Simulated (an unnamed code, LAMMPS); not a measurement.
# Settings and their price: liquid (Rb,Cs)F at 1080 K (72 atoms)

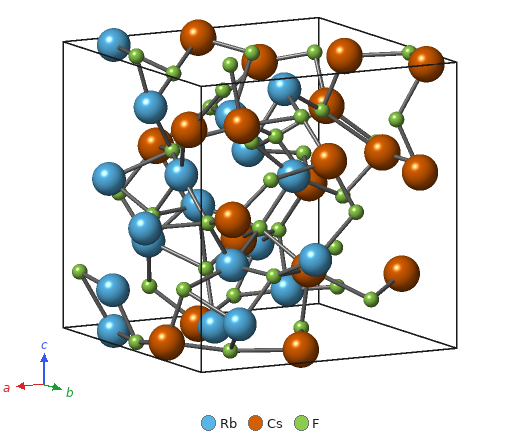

The cell (rubidium blue, caesium orange, fluorine green). Bonds to atoms that aren't drawn are left out. Some periodic images of atoms are drawn too.

Density of this cell: 3.03 g/cm³. The cell holds 72 atoms: 18 Rb, 18 Cs and 36 F. Cell: a = 13.624 Å, b = 13.624 Å, c = 13.624 Å, α = 90.0°, β = 90.0°, γ = 90.0°. 72 atoms (18 Rb, 18 Cs, 36 F) placed at random at 3.03 g/cm³, melted at 1800 K for 10 ps at fixed volume with the Lennard-Jones and Coulomb ion parameters for SPC/E (Joung and Cheatham, J. Phys. Chem. B 112, 9020 (2008)), full charges. Snapshot at the end of a hold of 20 ps at 1080 K and fixed volume.

Geometry: as in the input.

Reference run: Kohn-Sham DFT, PBE, PAW (set soft_2), plane waves (unnamed code), cutoff 420 eV, Γ point, fixed occupations.

* r.m.s. force component: 0.2777 eV/Å
* pressure: -0.4668 GPa
* gap (highest filled to lowest empty level): 3.213 eV
* SCF cycles: 9
* time: 20 s on 4 threads of AMD EPYC 9R45, shared host

Variants, in no order:
A. functional revPBE
B. charge -1 (smearing 0.025 eV, spin polarised)
C. dispersion D3(BJ)+ATM
D. functional r2SCAN (500 eV)

Q: Order the variants from the smallest to the largest r.m.s. change of the forces.

C, B, D, A.

| variant | Δ force, r.m.s. (meV/Å) | share of r.m.s. force (%) |
| --- | --- | --- |
| C. dispersion D3(BJ)+ATM | 3.26 | 1.17 |
| B. charge -1 (smearing 0.025 eV, spin polarised) | 17.4 | 6.28 |
| D. functional r2SCAN (500 eV) | 26.9 | 9.67 |
| A. functional revPBE | 41.9 | 15.1 |

[Hosts, paths, dates, database ids (printed as entryN), source tags and the programs' standing remarks are cut or masked in the printed files.]
